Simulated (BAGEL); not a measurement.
# C5H10 (1,1-dimethylcyclopropane): HF/3-21G (density fitting with cc-pvqz-jkfit)

What is the vertical ionisation energy of C5H10 (1,1-dimethylcyclopropane) at HF/3-21G (density fitting with cc-pvqz-jkfit)? 

The results are computed with BAGEL 1.2.2.

2 further runs of the same task are left out: 2 set aside as unsound or not needed. Runs told in other sessions of the task aren't counted.

**Measured values to compare with.**

From NIST CCCBDB, for the gas: dipole moment 0.14 D.

How close the calculation comes is told below.

**1. The molecule**

The species is C5H10 (15 atoms), meant as a singlet with charge 0. SMILES: `CC1(C)CC1`. The shape is that of a PBE0-D4/def2-TZVP optimisation.

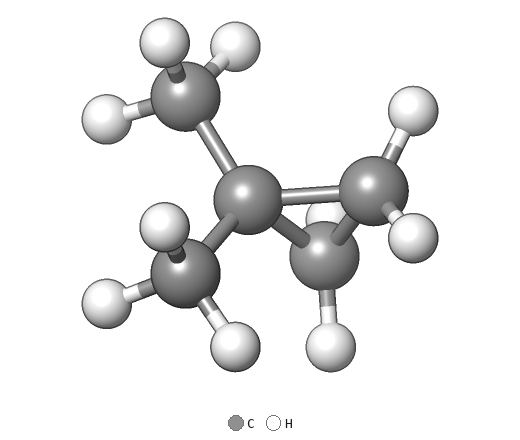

Viewed from a chosen angle; carbon grey, hydrogen white.

**2. The energy at HF/3-21G (density fitting with cc-pvqz-jkfit)**

calc.json

```json
{ "bagel": [

{
  "title": "molecule",
  "basis": "3-21g",
  "df_basis": "cc-pvqz-jkfit",
  "angstrom": true,
  "geometry": [
    { "atom": "C", "xyz": [   -1.132900,   -0.843560,   -0.636260 ] },
    { "atom": "C", "xyz": [    0.010570,   -0.058040,   -0.051870 ] },
    { "atom": "C", "xyz": [    1.372600,   -0.472900,   -0.540570 ] },
    { "atom": "C", "xyz": [   -0.112240,    0.405290,    1.368040 ] },
    { "atom": "C", "xyz": [   -0.215430,    1.394290,    0.240680 ] },
    { "atom": "H", "xyz": [   -2.092590,   -0.497540,   -0.245300 ] },
    { "atom": "H", "xyz": [   -1.160010,   -0.745320,   -1.725980 ] },
    { "atom": "H", "xyz": [   -1.039000,   -1.908050,   -0.399820 ] },
    { "atom": "H", "xyz": [    1.572780,   -1.521870,   -0.300840 ] },
    { "atom": "H", "xyz": [    2.159350,    0.130900,   -0.082280 ] },
    { "atom": "H", "xyz": [    1.451680,   -0.358170,   -1.626140 ] },
    { "atom": "H", "xyz": [   -1.017640,    0.157450,    1.909590 ] },
    { "atom": "H", "xyz": [    0.783030,    0.423880,    1.978450 ] },
    { "atom": "H", "xyz": [    0.610250,    2.079970,    0.090560 ] },
    { "atom": "H", "xyz": [   -1.190440,    1.813660,    0.021750 ] }
  ]
},
{
  "title": "hf",
  "charge": 0
},
{
  "title": "print",
  "file": "orbitals.molden",
  "orbitals": true
}

]}
```

On the command line:

```
$ BAGEL_NUM_THREADS=1 BAGEL calc.json > calc.out
```

The program printed:

```text
* using 1 threads per process

  ===============================================================
  ===============================================================

  *** Geometry ***

  { "atom" : "C", "xyz" : [     -2.140871,     -1.594097,     -1.202357 ] },
  { "atom" : "C", "xyz" : [      0.019974,     -0.109680,     -0.098020 ] },
  { "atom" : "C", "xyz" : [      2.593838,     -0.893651,     -1.021529 ] },
  { "atom" : "C", "xyz" : [     -0.212103,      0.765887,      2.585221 ] },
  { "atom" : "C", "xyz" : [     -0.407104,      2.634826,      0.454819 ] },
  { "atom" : "H", "xyz" : [     -3.954422,     -0.940214,     -0.463550 ] },
  { "atom" : "H", "xyz" : [     -2.192101,     -1.408451,     -3.261629 ] },
  { "atom" : "H", "xyz" : [     -1.963425,     -3.605692,     -0.755550 ] },
  { "atom" : "H", "xyz" : [      2.972123,     -2.875917,     -0.568505 ] },
  { "atom" : "H", "xyz" : [      4.080580,      0.247365,     -0.155487 ] },
  { "atom" : "H", "xyz" : [      2.743278,     -0.676843,     -3.072959 ] },
  { "atom" : "H", "xyz" : [     -1.923061,      0.297537,      3.608602 ] },
  { "atom" : "H", "xyz" : [      1.479712,      0.801017,      3.738729 ] },
  { "atom" : "H", "xyz" : [      1.153205,      3.930574,      0.171134 ] },
  { "atom" : "H", "xyz" : [     -2.249606,      3.427321,      0.041102 ] },

  Number of auxiliary basis functions:     1040

  Since a DF basis is specified, we compute 2- and 3-index integrals:
    o Being stored without compression. Storage requirement is 0.035 GB

  Number of basis functions:       65
  Number of electrons      :       40

    * METHOD: MOLECULE                             1.43

  *** RHF ***

  === Nuclear Repulsion ===
   185.3266091729

      * DIIS with orbital gradients will be used.

  === RHF iteration (3-21g) ===
      0       -193.94839606          0.01662015           0.15
      1       -194.03579974          0.00413985           0.16
      2       -194.04347192          0.00156401           0.16
      3       -194.04433242          0.00015502           0.16
      4       -194.04434385          0.00004615           0.15
      5       -194.04434486          0.00000488           0.16
      6       -194.04434487          0.00000190           0.15
      7       -194.04434487          0.00000059           0.16
      8       -194.04434487          0.00000011           0.16
      9       -194.04434487          0.00000003           0.16
     10       -194.04434487          0.00000001           0.16
    * SCF iteration converged.

    * Permanent dipole moment:
           (   -0.006027,     0.033099,     0.029585) a.u.

    * METHOD: HF                                   2.05

    * METHOD: PRINT                                0.01

  ===============================================================
```

It took 3.9 s on 1 thread of Arm Neoverse V1, shared host; peak memory 0.17 GiB.

**3. The doublet cation**

job.json

```json
{ "bagel": [

{
  "title": "molecule",
  "basis": "3-21g",
  "df_basis": "cc-pvqz-jkfit",
  "angstrom": true,
  "geometry": [
    { "atom": "C", "xyz": [   -1.132900,   -0.843560,   -0.636260 ] },
    { "atom": "C", "xyz": [    0.010570,   -0.058040,   -0.051870 ] },
    { "atom": "C", "xyz": [    1.372600,   -0.472900,   -0.540570 ] },
    { "atom": "C", "xyz": [   -0.112240,    0.405290,    1.368040 ] },
    { "atom": "C", "xyz": [   -0.215430,    1.394290,    0.240680 ] },
    { "atom": "H", "xyz": [   -2.092590,   -0.497540,   -0.245300 ] },
    { "atom": "H", "xyz": [   -1.160010,   -0.745320,   -1.725980 ] },
    { "atom": "H", "xyz": [   -1.039000,   -1.908050,   -0.399820 ] },
    { "atom": "H", "xyz": [    1.572780,   -1.521870,   -0.300840 ] },
    { "atom": "H", "xyz": [    2.159350,    0.130900,   -0.082280 ] },
    { "atom": "H", "xyz": [    1.451680,   -0.358170,   -1.626140 ] },
    { "atom": "H", "xyz": [   -1.017640,    0.157450,    1.909590 ] },
    { "atom": "H", "xyz": [    0.783030,    0.423880,    1.978450 ] },
    { "atom": "H", "xyz": [    0.610250,    2.079970,    0.090560 ] },
    { "atom": "H", "xyz": [   -1.190440,    1.813660,    0.021750 ] }
  ]
},
{ "title": "uhf", "charge": 1, "nopen": 1 },
{ "title": "print", "file": "orbitals.molden", "orbitals": true }

]}
```

On the command line:

```
$ BAGEL_NUM_THREADS=1 BAGEL job.json > job.out
```

The program printed:

```text
* using 1 threads per process

  ===============================================================
  ===============================================================

  *** Geometry ***

  { "atom" : "C", "xyz" : [     -2.140871,     -1.594097,     -1.202357 ] },
  { "atom" : "C", "xyz" : [      0.019974,     -0.109680,     -0.098020 ] },
  { "atom" : "C", "xyz" : [      2.593838,     -0.893651,     -1.021529 ] },
  { "atom" : "C", "xyz" : [     -0.212103,      0.765887,      2.585221 ] },
  { "atom" : "C", "xyz" : [     -0.407104,      2.634826,      0.454819 ] },
  { "atom" : "H", "xyz" : [     -3.954422,     -0.940214,     -0.463550 ] },
  { "atom" : "H", "xyz" : [     -2.192101,     -1.408451,     -3.261629 ] },
  { "atom" : "H", "xyz" : [     -1.963425,     -3.605692,     -0.755550 ] },
  { "atom" : "H", "xyz" : [      2.972123,     -2.875917,     -0.568505 ] },
  { "atom" : "H", "xyz" : [      4.080580,      0.247365,     -0.155487 ] },
  { "atom" : "H", "xyz" : [      2.743278,     -0.676843,     -3.072959 ] },
  { "atom" : "H", "xyz" : [     -1.923061,      0.297537,      3.608602 ] },
  { "atom" : "H", "xyz" : [      1.479712,      0.801017,      3.738729 ] },
  { "atom" : "H", "xyz" : [      1.153205,      3.930574,      0.171134 ] },
  { "atom" : "H", "xyz" : [     -2.249606,      3.427321,      0.041102 ] },

  Number of auxiliary basis functions:     1040

  Since a DF basis is specified, we compute 2- and 3-index integrals:
    o Being stored without compression. Storage requirement is 0.035 GB

  Number of basis functions:       65
  Number of electrons      :       40

    * METHOD: MOLECULE                             1.52

  *** Open-shell HF ***

  === Nuclear Repulsion ===
   185.3266091729

      * DIIS with orbital gradients will be used.

  === UHF iteration (3-21g) ===
      0       -193.61054660          0.02879282           0.32
      1       -193.69539501          0.00837431           0.32
      2       -193.70348099          0.00341020           0.31
      3       -193.70508588          0.00132466           0.31
      4       -193.70568860          0.00046054           0.31
      5       -193.70580641          0.00013987           0.30
      6       -193.70581803          0.00002383           0.33
      7       -193.70581922          0.00000964           0.31
      8       -193.70581966          0.00000363           0.30
      9       -193.70581977          0.00000205           0.29
     10       -193.70581980          0.00000090           0.29
     11       -193.70581981          0.00000037           0.30
     12       -193.70581981          0.00000022           0.32
     13       -193.70581981          0.00000017           0.32
     14       -193.70581981          0.00000017           0.32
     15       -193.70581981          0.00000017           0.30
     16       -193.70581981          0.00000016           0.33
     17       -193.70581981          0.00000016           0.31
     18       -193.70581981          0.00000014           0.31
     19       -193.70581981          0.00000011           0.29
     20       -193.70581981          0.00000006           0.32
     21       -193.70581981          0.00000002           0.30
     22       -193.70581981          0.00000001           0.31
     23       -193.70581981          0.00000001           0.30
    * SCF iteration converged.

    * S^2 (UHF) is 0.7564

    * Permanent dipole moment:
           (    0.057870,    -0.317796,    -0.284413) a.u.

    * METHOD: UHF                                  7.74

    * METHOD: PRINT                                0.01

  ===============================================================
```

Wall time 9.6 s (1 thread of Arm Neoverse V1, shared host); peak memory 0.17 GiB.

**4. Results**

Level: HF/3-21G (density fitting with cc-pvqz-jkfit).

| quantity | value |
| --- | --- |
| singlet C5H10: total energy | -194.04434 Eh |
| singlet C5H10: dipole moment | 0.11 D |
| singlet C5H10: HOMO energy | -10.55 eV |
| singlet C5H10: LUMO energy | 7.01 eV |
| singlet C5H10: HOMO–LUMO gap | 17.55 eV |
| doublet cation: total energy | -193.70582 Eh |
| doublet cation: ⟨S²⟩ | 0.756 |
| vertical ionisation energy (to the doublet cation) | 9.212 eV |

**Reading.** Removing an electron at fixed nuclei costs 9.21 eV (889 kJ/mol). The negative HOMO energy of the first species, 10.55 eV, lies 1.33 eV above that difference. At HF/3-21G: The measured dipole moment is 0.14 D (NIST CCCBDB); the computed value is 0.03 D (19 %) too low.
